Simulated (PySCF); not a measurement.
# C2H4O (acetaldehyde) at B3LYP/6-31G(d) (spherical functions)

What is the vertical ionisation energy of C2H4O (acetaldehyde) at B3LYP/6-31G* (spherical functions)? 

The results are computed with PySCF 2.14.0.

## (1) Starting point

C2H4O has 7 atoms, charge 0, and is taken as a singlet. As SMILES, `CC=O`. The shape is that of a GFN2-xTB optimisation.

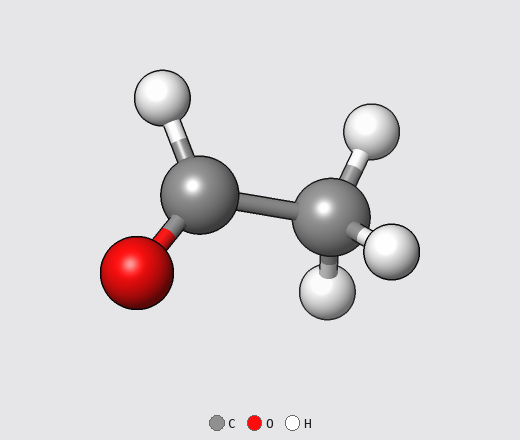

Viewed from a chosen angle; carbon grey, oxygen red, hydrogen white.

## (2) The energy at B3LYP/6-31G(d) (spherical functions)

The input, run.py:

```python
from pyscf import gto, dft

mol = gto.M(
    atom=[
    ('C', (-0.508020, 0.328100, -0.228290)),
    ('C', (0.673160, -0.419700, 0.312500)),
    ('O', (1.208210, -1.341800, -0.233890)),
    ('H', (-1.346990, -0.359890, -0.325590)),
    ('H', (-0.276690, 0.690390, -1.228750)),
    ('H', (-0.789060, 1.158230, 0.410870)),
    ('H', (1.039390, -0.055330, 1.293150)),
],
    verbose=4,
    basis='6-31g*',
    max_memory=1860,
)

ks = dft.RKS(mol, xc='b3lyp')
ks.conv_tol = 1e-10
ks.grids.level = 5
ks.kernel()
if not ks.converged:
    ks = ks.newton().run(ks.mo_coeff, ks.mo_occ)

e_tot = ks.e_tot
print('E = %.10f Eh' % e_tot)
```

Started as:

```console
$ OMP_NUM_THREADS=1 python run.py
```

Standard output:

```text
PySCF version 2.14.0

[INPUT] num. atoms = 7
[INPUT] num. electrons = 24
[INPUT] charge = 0
[INPUT] spin (= nelec alpha-beta = 2S) = 0
[INPUT] symmetry False subgroup None
[INPUT] Mole.unit = angstrom
[INPUT] Symbol           X                Y                Z      unit          X                Y                Z       unit  Magmom
[INPUT]  1 C     -0.508020000000   0.328100000000  -0.228290000000 AA   -0.960018665802   0.620019141470  -0.431405576977 Bohr   0.0
[INPUT]  2 C      0.673160000000  -0.419700000000   0.312500000000 AA    1.272088038012  -0.793118054480   0.590539413927 Bohr   0.0
[INPUT]  3 O      1.208210000000  -1.341800000000  -0.233890000000 AA    2.283186000961  -2.535634513941  -0.441988043275 Bohr   0.0
[INPUT]  4 H     -1.346990000000  -0.359890000000  -0.325590000000 AA   -2.545442192528  -0.680093534970  -0.615275928897 Bohr   0.0
[INPUT]  5 H     -0.276690000000   0.690390000000  -1.228750000000 AA   -0.522868321406   1.304648019138  -2.322000975559 Bohr   0.0
[INPUT]  6 H     -0.789060000000   1.158230000000   0.410870000000 AA   -1.491107295849   2.188737489255   0.776431772800 Bohr   0.0
[INPUT]  7 H      1.039390000000  -0.055330000000   1.293150000000 AA    1.964162436612  -0.104558546472   2.443699337981 Bohr   0.0

nuclear repulsion = 70.0533354018255
number of shells = 26
number of NR pGTOs = 97
number of NR cGTOs = 50
basis = 6-31g*
ecp = {}

******** <class 'pyscf.dft.rks.RKS'> ********
method = RKS
initial guess = minao
damping factor = 0
level_shift factor = 0
DIIS = <class 'pyscf.scf.diis.CDIIS'>
diis_start_cycle = 1
diis_space = 8
diis_damp = 0
SCF conv_tol = 1e-10
SCF conv_tol_grad = None
SCF max_cycles = 50
direct_scf = True
direct_scf_tol = 1e-13
XC library pyscf.dft.libxc version 7.0.0
    S. Lehtola, C. Steigemann, M. J.T. Oliveira, and M. A.L. Marques.,  SoftwareX 7, 1–5 (2018)
XC functionals = b3lyp
    P. J. Stephens, F. J. Devlin, C. F. Chabalowski, and M. J. Frisch.,  J. Phys. Chem. 98, 11623 (1994)
radial grids:
    Treutler-Ahlrichs [JCP 102, 346 (1995); DOI:10.1063/1.469408] (M4) radial grids

becke partition: Becke, JCP 88, 2547 (1988); DOI:10.1063/1.454033
pruning grids: <function nwchem_prune>
grids dens level: 5
symmetrized grids: False
atomic radii adjust function: <function treutler_atomic_radii_adjust>
small_rho_cutoff = 0
Set gradient conv threshold to 1e-05
Initial guess from minao.
tot grids = 223096
init E= -154.029394662079
  HOMO = -0.332548193279407  LUMO = -0.104167029143932  gap/eV = 6.21457
cycle= 1 E= -153.692132117079  delta_E= 0.337  |g|= 0.796  |ddm|= 2.37
  HOMO = -0.085927531486186  LUMO = 0.0557351843416116  gap/eV = 3.85484
cycle= 2 E= -153.183285892858  delta_E= 0.509  |g|= 1.76  |ddm|= 2.63
  HOMO = -0.243128652909958  LUMO = -0.0144936942897087  gap/eV = 6.22147
cycle= 3 E= -153.819478552234  delta_E= -0.636  |g|= 0.141  |ddm|= 2.08
  HOMO = -0.255739608752046  LUMO = -0.0282732403148835  gap/eV = 6.18968
cycle= 4 E= -153.823678608859  delta_E= -0.0042  |g|= 0.0653  |ddm|= 0.175
  HOMO = -0.253716203882058  LUMO = -0.0239791064406814  gap/eV = 6.25146
cycle= 5 E= -153.824685157047  delta_E= -0.00101  |g|= 0.0089  |ddm|= 0.0539
  HOMO = -0.253252923256689  LUMO = -0.022712556997587  gap/eV = 6.27332
cycle= 6 E= -153.82470198506  delta_E= -1.68e-05  |g|= 0.00287  |ddm|= 0.0083
  HOMO = -0.253763577190879  LUMO = -0.0231390170234156  gap/eV = 6.27561
cycle= 7 E= -153.824703749715  delta_E= -1.76e-06  |g|= 0.000775  |ddm|= 0.00368
  HOMO = -0.25380319579662  LUMO = -0.0231153235799515  gap/eV = 6.27734
cycle= 8 E= -153.824703867249  delta_E= -1.18e-07  |g|= 0.000111  |ddm|= 0.000684
  HOMO = -0.253816497242692  LUMO = -0.0231238098374926  gap/eV = 6.27747
cycle= 9 E= -153.82470386989  delta_E= -2.64e-09  |g|= 1.23e-05  |ddm|= 0.000154
  HOMO = -0.253816565368927  LUMO = -0.0231230535918554  gap/eV = 6.27749
cycle= 10 E= -153.824703869919  delta_E= -2.91e-11  |g|= 1.37e-06  |ddm|= 1.05e-05
  HOMO = -0.253816938539601  LUMO = -0.0231232011714795  gap/eV = 6.27750
Extra cycle  E= -153.824703869918  delta_E= 1.05e-12  |g|= 2.89e-06  |ddm|= 4.12e-06
converged SCF energy = -153.824703869918
E = -153.8247038699 Eh
```

It took 14 s on 1 thread of Intel Xeon Platinum 8488C (Sapphire Rapids), shared host; peak memory 0.28 GiB.

## (3) The doublet cation, same level

The input, calc.py:

```python
from pyscf import gto, dft

mol = gto.M(
    atom='''
C       -0.508020       0.328100      -0.228290
C        0.673160      -0.419700       0.312500
O        1.208210      -1.341800      -0.233890
H       -1.346990      -0.359890      -0.325590
H       -0.276690       0.690390      -1.228750
H       -0.789060       1.158230       0.410870
H        1.039390      -0.055330       1.293150
''',
    spin=1,
    charge=1,
    verbose=3,
    max_memory=1860,
    basis='6-31g*',
)

mf = dft.UKS(mol)
mf.xc = 'b3lyp'
mf.conv_tol = 1e-10
mf.grids.level = 5
mf.kernel()
if not mf.converged:
    mf = mf.newton().run(mf.mo_coeff, mf.mo_occ)

e_tot = mf.e_tot
print('Final energy', e_tot)
```

Started as:

```console
$ OMP_NUM_THREADS=1 python calc.py
```

Standard output:

```text
WARN: HOMO -0.332548193279408 >= LUMO -0.332548193279407

converged SCF energy = -153.457541201585  <S^2> = 0.75682873  2S+1 = 2.0068171
Final energy -153.4575412015848
```

Wall time 26 s (1 thread of Intel Xeon Platinum 8488C (Sapphire Rapids), shared host); peak memory 0.29 GiB.

## (4) Summary of results

At B3LYP/6-31G* (spherical functions):

| quantity | value |
| --- | --- |
| singlet C2H4O: total energy | -153.82470 Eh |
| singlet C2H4O: dipole moment | 2.50 D |
| singlet C2H4O: HOMO energy | -6.91 eV |
| singlet C2H4O: LUMO energy | -0.63 eV |
| singlet C2H4O: HOMO–LUMO gap | 6.28 eV |
| doublet cation: total energy | -153.45754 Eh |
| doublet cation: HOMO energy (highest over α and β) | -17.32 eV |
| doublet cation: LUMO energy (lowest over α and β) | -13.05 eV |
| doublet cation: ⟨S²⟩ | 0.757 |
| vertical ionisation energy (to the doublet cation) | 9.991 eV |

Removing an electron at fixed nuclei costs 9.99 eV (230 kcal/mol). −ε(HOMO) before ionisation, 6.91 eV, is 3.08 eV below this ionisation energy. Mulliken charges (singlet C2H4O) run from -0.52 on C1 to +0.23 on C2.
